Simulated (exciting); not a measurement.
Consider Bi2O3, space group P-3m1.

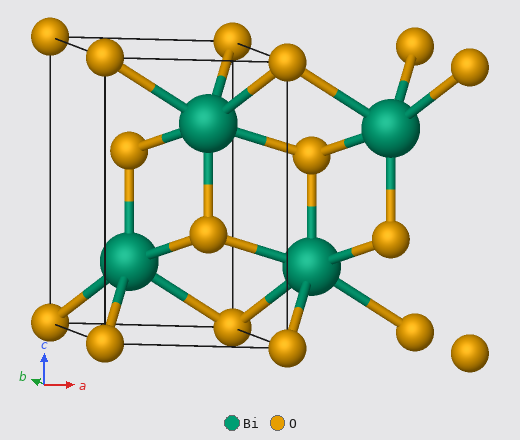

The structure (bismuth teal, oxygen orange). Bonds to atoms that aren't drawn are left out. 2×1×1 cells are drawn. Some periodic images of atoms are drawn too.

```
Bi O
1.0
     3.85352    0.00000    0.00000
    -1.92676    3.33725    0.00000
     0.00000    0.00000    5.92726
Bi O
2 3
Cartesian
  0.0000 2.2248 1.4434
  1.9268 1.1124 4.4839
  0.0000 0.0000 0.0000
  0.0000 2.2248 3.7432
  1.9268 1.1124 2.1841
```

Absorber: atom 4, with 1 Bi at 2.30 Å and 3 Bi at 2.34 Å (tetrahedral, site symmetry 3m). Method: exciting, all-electron LAPW+lo, LDA, exchange and screened direct term (singlet BSE), 4×4×3 shifted k points, 27 conduction bands, |G+q| up to 3 bohr⁻¹, full RPA screening with nempty = 54, Lorentzian half width 0.45 eV.

**Question.** What does the O K spectrum look like, and is there a bound core exciton?

Bound core exciton? Undecided on this mesh: the first bright state (over 5 % of the brightest) lies at -0.16 eV from the Kohn–Sham onset; weaker or dark states reach down to -0.29 eV. Maxima (height): 1.5 eV (0.90), 2.4 eV (0.83), 6.6 eV (0.15), 12.4 eV (0.29) and 15.2 eV (0.27).

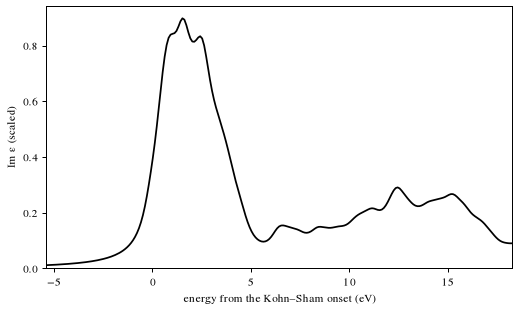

Energy from the Kohn–Sham onset, core level to the lowest empty state found on the meshes used; Im ε in relative units.

With 48 k points the binding energies are rough, and fine structure above the first lines is partly noise of the mesh. Exchange and the short-range direct term aren't converged in the kernel cutoff. The zero comes from the shifted mesh, which comes near the band minimum without meeting it. The Kohn–Sham onset, 503 eV, is no photon energy: the scale needs a rigid shift. No quasiparticle correction widens the gap or stretches the bands. Vibrations and energy-dependent lifetimes are left out. The structure is a Materials Project entry, computed there, and may be a hypothetical form.

Measured cost of this study's runs, whether or not they are used above (exciting, LDA, LAPW, Bi2O3, 5 atoms, k-mesh 4×4×3), all on 2 MPI ranks of Arm Neoverse V2, shared host:

| run | empty bands | runs | wall time |
| --- | --- | --- | --- |
| SCF | – | 2 | 38 to 44 s each |
| core-level BSE | 27 | 1 | 18 min |

Each time is that of one step. Some steps read the files of earlier runs, which need not all be listed here.

[Banner, clock and machine lines of the logs are left out without a mark of their own.]

[Logs are printed without paths, hosts, clocks, repeated set-up lines and the standing remarks that a program may print on its own settings, such as how far it seeks lower states.]

[Hosts, paths, dates, database ids (printed as entryN), source tags and the programs' standing remarks are cut or masked in the printed files.]
